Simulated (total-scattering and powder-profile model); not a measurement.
# Lines and peaks in the powder pattern of Na₂TiO₃

Na₂TiO₃ in the monoclinic space group C2/c, a = 5.305 Å, b = 9.194 Å, c = 10.843 Å and β = 99.6° (computed by DFT). The scan is simulated, not measured: kinematic lines for Mo Kα₁ and Kα₂ radiation, an instrument's peak width, crystallites of 60 nm, a background and counting noise; each point is the mean of three steps.

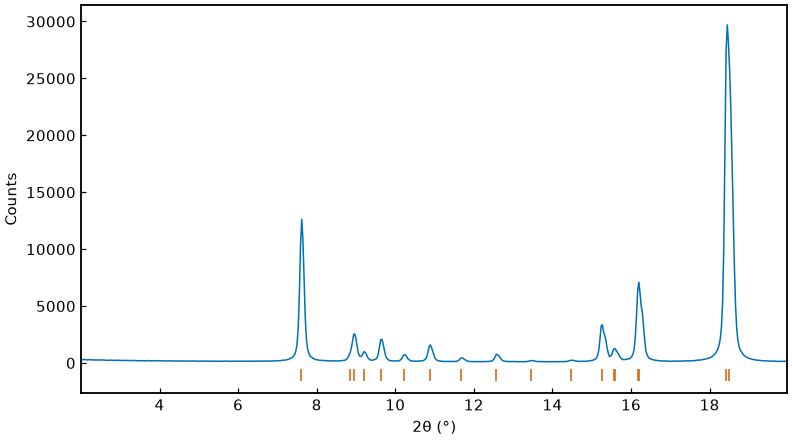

The ticks mark the lines that reach 0.4 % of the strongest. Of the nine that reach 3 % of the strongest, seven form maxima of their own and two merge with neighbours. The highest peak, at 18.44°, is made mainly by two lines that merge: (133̄) and (202). Kα₂ sets a second peak of half the height beside each line, 0.11° higher for (202) at 18.5°, where a line is 0.11° wide.
